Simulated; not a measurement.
# V_N (site 2) in Si3N4 (P6_3/m): charge-transition levels and formation energies, part 2 of 2

Charge states of V_N (site 2) in Si3N4 (P6_3/m), set against the band edges. Model: a cell of 84 host atoms with 1 N taken out.

Place-levels on PBEsol runs: charge-transition levels and formation energies with image-charge correction and potential alignment at the atomic sites; PAW set soft_1.

So far: The starting structure; Charge states.

### 3. place-levels, PBEsol

A charged cell interacts with its images and the background, and its potential has another zero than the host's. place-levels removes the first by a point-charge model, screened by the static dielectric constant since the ions have relaxed around the charge, and the second by comparing potentials at atoms far from the defect.

The host is a run of the defect-free crystal in the same cutoffs, grids and k-points, so that basis and sampling errors cancel in part in the differences. Its band edges come from a run of the primitive cell that searches the zone for them. The host is run in a cell of 28 atoms on a matching mesh. Chemical potentials are energies per atom of N (N2 molecule), run with the same functional and cutoff.

File levels.point.yaml:

```yaml
host:
  run: host.point.run
  levels_from: { run: edges.point.run }
states: [q0_M1.point.run, qp1.point.run, qp2_M1.point.run, qp3.point.run, qp3_M2.point.run]
geometry_from:
  q0_M1.point.run: q0_M1.relax.run
  qp1.point.run: qp1.relax.run
  qp2_M1.point.run: qp2_M1.relax.run
  qp3.point.run: qp3.relax.run
  qp3_M2.point.run: qp3_M2.relax.run
  host.point.run: host.relax.run
chemical_potentials:
  "N":
    energy: -378.476431
    dataset: "<sha256 of the dataset>"
epsilon: [4.29, 4.29, 4.37]
static_epsilon: [8.29, 8.29, 8.25]
vertical:
  - { from: qp1.point.run, to: qp1.point_neutral.run }
  - { from: qp2_M1.point.run, to: qp2_M1.point_neutral.run }
  - { from: qp3.point.run, to: qp3.point_neutral.run }
  - { from: qp3_M2.point.run, to: qp3_M2.point_neutral.run }
```

On the command line:

```
> dft place-levels levels.point.yaml -- --threads 4 --pin off --max-ram 7536MiB
```

The log of the run:

```text
[... repeated set-up lines and file paths are left out, and long positions are rounded to six places ...]
(+3/+2) 0.000 eV above the valence edge (-0.947 eV without the band-filling correction), 4.186 eV under the conduction edge
(+2/+1) 0.000 eV above the valence edge (-0.608 eV without the band-filling correction), 4.186 eV under the conduction edge
(+1/0) 1.566 eV above the valence edge, 2.620 eV under the conduction edge
formation energy of charge +3: +3.817 eV with the Fermi level at the valence edge
formation energy of charge +2: +3.817 eV with the Fermi level at the valence edge
formation energy of charge +1: +3.817 eV with the Fermi level at the valence edge
formation energy of charge 0: +5.383 eV with the Fermi level at the valence edge
vertical +1 to 0: no energy, since no alignment is typed
  the change from vertical[0].from (qp1.point.run) to vertical[0].to (qp1.point_neutral.run): by its potential at epsilon [4.29, 4.29, 4.37] it stands at 0.704 0.655 0.587, with an rms radius of about 2.1 Å (1.0 0.7 1.7 Å across the planes of the cell's [...]
vertical +2 to 0: no energy, since no alignment is typed
  the change from vertical[1].from (qp2_M1.point.run) to vertical[1].to (qp2_M1.point_neutral.run): by its potential at epsilon [4.29, 4.29, 4.37] it stands at 0.693 0.603 0.589, with an rms radius of about 4.4 Å (1.7 3.3 2.5 Å across the planes of the cell's [...]
vertical +3 to 0: no energy, since no alignment is typed
  the change from vertical[2].from (qp3.point.run) to vertical[2].to (qp3.point_neutral.run): by its spins about the atoms it stands at 0.748 0.637 0.644, with an rms radius of about 3.0 Å (1.6 1.3 2.1 Å across the planes of the cell's vectors); [...]
vertical +3 to 0: no energy, since no alignment is typed
  the change from vertical[3].from (qp3_M2.point.run) to vertical[3].to (qp3_M2.point_neutral.run): by its potential at epsilon [4.29, 4.29, 4.37] it stands at 0.687 0.584 0.588, with an rms radius of about 5.4 Å (2.0 4.1 2.8 Å across the planes of the cell's [...]
  edges by pbesol of host.levels_from (edges.point.run), its mesh sampled to repeats of 26.19 Å (the valence edge +0.232 eV and the conduction edge -0.359 eV from those of the host's own run), gap 4.186 eV; the host is sampled to repeats of 23.18 Å
  the defect's cells are sampled to repeats of 23.18 Å, like sampling
  charge +3: -40283.4700 eV with its correction of +0.930 eV, at epsilon [8.29, 8.29, 8.25], aligned at sites: -0.3919 eV, mean over 63 atomic sites at or beyond 3.81 Å from the defect at [0.6798, 0.6502, 0.5833], with -0.004579 for the charge's moments and [...]
  states[3] (qp3.point.run): levels filled in part (TS 0.011 eV): its energy is of no whole electron's
  charge +2: -40276.2950 eV with its correction of +0.403 eV, at epsilon [8.29, 8.29, 8.25], aligned at sites: -0.2662 eV, mean over 63 atomic sites at or beyond 3.81 Å from the defect at [0.6798, 0.6502, 0.5833], with -0.002469 for the charge's moments and [...]
  states[2] (qp2_M1.point.run): levels filled in part (TS 0.002 eV): its energy is of no whole electron's
  charge +1: -40268.7815 eV with its correction of +0.102 eV, at epsilon [8.29, 8.29, 8.25], aligned at sites: -0.1321 eV, mean over 63 atomic sites at or beyond 3.81 Å from the defect at [0.6798, 0.6502, 0.5833], with -0.012243 for the charge's moments and [...]
  charge 0: +0.000 eV for its dipole among its images, -0.000 omitted
  charge +3: states[4] (qp3_M2.point.run) stands 0.006 eV higher, with a moment of 2.00 μB against 0.00
  of states[3] (qp3.point.run): it parts from the run at its places by a charge that spreads by about 2.1 Å along one vector (1.5 Å or more is wide), by the spins about the atoms, where the cell does not tell a trapped carrier from a band state. [...]
  of states[2] (qp2_M1.point.run): it parts from the run at its places by a charge that spreads by about 2.5 Å along one vector (1.5 Å or more is wide), by its potential at epsilon [4.29, 4.29, 4.37], taken for that of held ions (one typed too small widens [...]
  of states[1] (qp1.point.run): it parts from the run at its places by a charge that spreads by about 1.7 Å along one vector (1.5 Å or more is wide), by its potential at epsilon [4.29, 4.29, 4.37], taken for that of held ions (one typed too small widens it), [...]
  of states[4] (qp3_M2.point.run): it parts from the run at its places by a charge that spreads by about 2.8 Å along one vector (1.5 Å or more is wide), by its potential at epsilon [4.29, 4.29, 4.37], taken for that of held ions (one typed too small widens [...]
  of vertical[0].from (qp1.point.run): it parts from the run at its places by a charge that spreads by about 1.7 Å along one vector (1.5 Å or more is wide), by its potential at epsilon [4.29, 4.29, 4.37], taken for that of held ions (one typed too small [...]
  vertical[0].to (qp1.point_neutral.run): levels filled in part (TS 0.006 eV): its energy is of no whole electron's
  vertical[1].from (qp2_M1.point.run): levels filled in part (TS 0.002 eV): its energy is of no whole electron's
  of vertical[1].from (qp2_M1.point.run): it parts from the run at its places by a charge that spreads by about 2.5 Å along one vector (1.5 Å or more is wide), by its potential at epsilon [4.29, 4.29, 4.37], taken for that of held ions (one typed too small [...]
  vertical[1].to (qp2_M1.point_neutral.run): levels filled in part (TS 0.007 eV): its energy is of no whole electron's
  vertical[2].from (qp3.point.run): levels filled in part (TS 0.011 eV): its energy is of no whole electron's
  of vertical[2].from (qp3.point.run): it parts from the run at its places by a charge that spreads by about 2.1 Å along one vector (1.5 Å or more is wide), by the spins about the atoms, where the cell does not tell a trapped carrier from a band state. [...]
  vertical[2].to (qp3.point_neutral.run): levels filled in part (TS 0.006 eV): its energy is of no whole electron's
  of vertical[3].from (qp3_M2.point.run): it parts from the run at its places by a charge that spreads by about 2.8 Å along one vector (1.5 Å or more is wide), by its potential at epsilon [4.29, 4.29, 4.37], taken for that of held ions (one typed too small [...]
  vertical[3].to (qp3_M2.point_neutral.run): levels filled in part (TS 0.008 eV): its energy is of no whole electron's
```

Elapsed: 0.7 s, on 4 threads of Arm Neoverse V1, shared host.

Levels between the charges placed, in eV above the valence top:

|  | gap (eV) | (+3/+2) | (+2/+1) | (+1/0) |
| --- | --- | --- | --- | --- |
| PBEsol | 4.19 | 0.00 | 0.00 | 1.57 |

Corrections by state:

| charge | moment (μB) | image terms and alignment (eV) | band filling (eV) | ε used | over the lowest of its charge, as the program ranks them, band filling apart (eV) |
| --- | --- | --- | --- | --- | --- |
| +3 | 0.0 | 0.930 | -1.555 | principal values (8.25, 8.29, 8.29) | 0.000 |
| +2 | 1.0 | 0.403 | -0.608 | principal values (8.25, 8.29, 8.29) | 0.000 |
| +1 | 0.0 | 0.102 | - | principal values (8.25, 8.29, 8.29) | 0.000 |
| 0 | 1.0 | 0.000 | - | - | 0.000 |
| +3 | 2.0 | 0.946 | - | principal values (8.25, 8.29, 8.29) | 0.006 |

The charged structures listed were also run neutral, and place-levels reads from each pair, by the potential or the spins, how wide the charge is by which they differ; that can be the carrier of either run.

| charge | rms radius (Å) | spread where it is widest against the cell (Å) | wide from (Å) | reading |
| --- | --- | --- | --- | --- |
| +3 | 3.0 | 2.09 | 1.51 | wide |
| +2 | 4.4 | 2.45 | 1.51 | wide |
| +1 | 2.1 | 1.66 | 1.51 | wide |

The neutral runs of these pairs need not share the spin of the lowest neutral state, and very wide values only mean spread over the cell.

From the program's caveats on the states, each cut to its opening words:

- charge +3: it parts from the run at its places by a charge that spreads by about 2.1 Å along one vector (1.5 Å or more is wide), by the spins about the atoms, where the [...]
- charge +3: a band-filling correction moves a carrier to the host's band edge, which changes its energy by -1.555 eV
- charge +3: its alignment with the host at atomic sites is doubtful: the mean over the far sites moves by +0.3254 eV from their farther parts to their nearer, more than [...]
- charge +2 (1 μB): it parts from the run at its places by a charge that spreads by about 2.5 Å along one vector (1.5 Å or more is wide), by its potential at epsilon [4.29, 4.29, [...]
- charge +2 (1 μB): a band-filling correction moves a carrier to the host's band edge, which changes its energy by -0.608 eV
- charge +2 (1 μB): its alignment with the host at atomic sites is doubtful: the mean over the far sites moves by +0.1943 eV from their farther parts to their nearer, more than [...]
- charge +1: it parts from the run at its places by a charge that spreads by about 1.7 Å along one vector (1.5 Å or more is wide), by its potential at epsilon [4.29, 4.29, [...]
- charge +3 (2 μB): it parts from the run at its places by a charge that spreads by about 2.8 Å along one vector (1.5 Å or more is wide), by its potential at epsilon [4.29, 4.29, [...]
- charge +3 (2 μB): its alignment with the host at atomic sites is doubtful: the mean over the far sites moves by +0.3360 eV from their farther parts to their nearer, more than [...]

The host's formation energy from the elements is -1.218 eV per atom; it sets how far the chemical potentials can move.

Limit set by the element alone; other compounds of these elements are not counted. Chemical potentials from the elements' reference states: N 0.00 eV, Si -2.84 eV. Formation energy by charge state (N-rich; gap 4.19 eV):

| charge | at valence top (eV) | at conduction bottom (eV) | correction included (eV) |
| --- | --- | --- | --- |
| +3 | 3.82 | 16.38 | -0.63 |
| +2 | 3.82 | 12.19 | -0.21 |
| +1 | 3.82 | 8.00 | 0.10 |
| 0 | 5.38 | 5.38 | 0.00 |

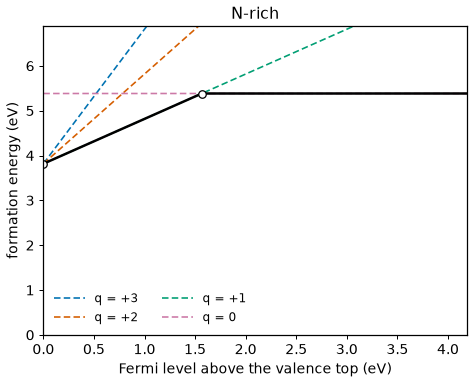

Formation energy against Fermi level; the thick line follows the lowest charge state and circles mark the transition levels.

Limit set by the element alone; other compounds of these elements are not counted. Chemical potentials from the elements' reference states: Si 0.00 eV, N -2.13 eV. Formation energy by charge state (Si-rich; gap 4.19 eV):

| charge | at valence top (eV) | at conduction bottom (eV) | correction included (eV) |
| --- | --- | --- | --- |
| +3 | 1.69 | 14.24 | -0.63 |
| +2 | 1.69 | 10.06 | -0.21 |
| +1 | 1.69 | 5.87 | 0.10 |
| 0 | 3.25 | 3.25 | 0.00 |

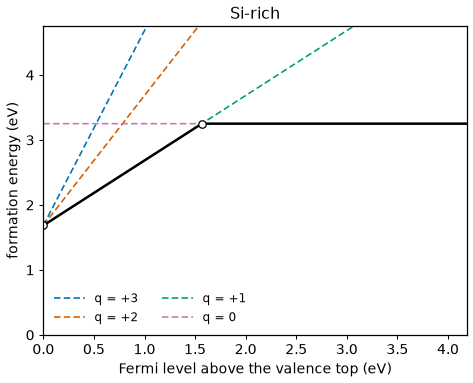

Formation energy against Fermi level; the thick line follows the lowest charge state and circles mark the transition levels.

### 4. The same at the relaxations' own k-points

The relaxations' own energies give the levels at their sampling, for comparison.

File levels.relax_mesh.yaml:

```yaml
host:
  run: host.relax.run
  levels_from: { run: edges.relax.run }
states: [q0_M1.relax.run, qp1.relax.run, qp2_M1.relax.run, qp3.relax.run, qp3_M2.relax.run]
chemical_potentials:
  "N":
    energy: -378.476431
    dataset: "<sha256 of the dataset>"
```

On the command line:

```
> dft place-levels levels.relax_mesh.yaml -- --threads 4 --pin off --max-ram 7536MiB
```

The log of the run:

```text
[...]
(+1/0) 1.572 eV above the valence edge, 2.615 eV under the conduction edge
formation energy of charge +3: +3.802 eV with the Fermi level at the valence edge
formation energy of charge +2: +3.802 eV with the Fermi level at the valence edge
formation energy of charge +1: +3.802 eV with the Fermi level at the valence edge
formation energy of charge 0: +5.374 eV with the Fermi level at the valence edge
  edges by pbesol of host.levels_from (edges.relax.run), its mesh sampled to repeats of 26.19 Å (the valence edge +0.232 eV and the conduction edge -0.359 eV from those of the host's own run), gap 4.186 eV; the host is sampled to repeats of 11.59 Å
[... the lines on each state left out ...]
```

Run time: 0.22 s. Hardware: 4 threads.

Levels between neighbouring charges, in eV above the valence top:

|  | gap (eV) | (+3/+2) | (+2/+1) | (+1/0) |
| --- | --- | --- | --- | --- |
| one point at (¼, ¼, ¼) | 4.19 | 0.00 | 0.00 | 1.57 |
| a 2×2×2 shifted mesh | 4.19 | 0.00 | 0.00 | 1.57 |

Going from one point at (¼, ¼, ¼) to a 2×2×2 shifted mesh moves the levels that carry no band-filling term by up to 0.01 eV and formation energies against the elements by up to 0.01 eV; band-filling terms, which differ between samplings, are in these energies.

### 5. What came out

| Item | Value |
| --- | --- |
| gap of the host | 4.19 eV (PBEsol) |
| level (plus 3/plus 2) | 0.00 eV above the valence top (-0.95 eV above the valence top without the band-filling term) |
| level (plus 2/plus 1) | 0.00 eV above the valence top (-0.61 eV above the valence top without the band-filling term) |
| level (plus 1/0) | 1.57 eV above the valence top |
| lowest of the charges placed, just above the valence top (0.02 eV) | +1 |
| lowest of the charges placed, just below the conduction bottom (0.02 eV) | 0 |
| lowest formation energy at mid-gap of the charges run, N-rich | 5.38 eV |
| lowest formation energy at mid-gap of the charges run, Si-rich | 3.25 eV |

What this shows: Of the charges placed (0, +1, +2 and +3), the lowest changes at 1.57 eV (+1/0) above the valence top, in a gap of 4.19 eV. Charges below 0 were not placed, so these runs say nothing of levels that involve them. States placed: +3 at 0 μB and 2 μB; +2 at 1 μB; +1 at 0 μB; 0 at 1 μB. Other spin states or structures, where not listed, weren't placed. The program finds carriers beyond a band edge of the host and adds a band-filling term at charge +2 (-0.61 eV) and +3 (-1.56 eV); steps to such a charge show no bound level, and a defect level inside a band would be read the same way. Going from one point at (¼, ¼, ¼) to a 2×2×2 shifted mesh moves the levels that carry no band-filling term by up to 0.01 eV and formation energies against the elements by up to 0.01 eV; band-filling terms, which differ between samplings, are in these energies. The program doubts the alignment of potentials for at least one state, a sign that the cell is small. Limits: the images are only 7.6 Å apart; PBEsol makes the gap too small and tends to spread out bound carriers; where a gas molecule sets a chemical potential or the host's formation energy, its binding is uncorrected; force components of up to 0.11 eV/Å remain in a run at the final settings.

[Logs are printed without paths, hosts, clocks, repeated set-up lines and the standing remarks that a program may print on its own settings, such as how far it seeks lower states.]

[Hosts, paths, dates, database ids (printed as entryN), source tags and the programs' standing remarks are cut or masked in the printed files.]

[Where a table of states has a column of steps, it counts the stored structures, which are thinned; the runs took as many ionic steps or more.]

[A defect's name tells the site on which it was built; relaxed atoms can leave that site.]

[For some hosts the program warned that the k-mesh of the response run may be too coarse for force constants and the static dielectric constant; such warnings are not shown here.]
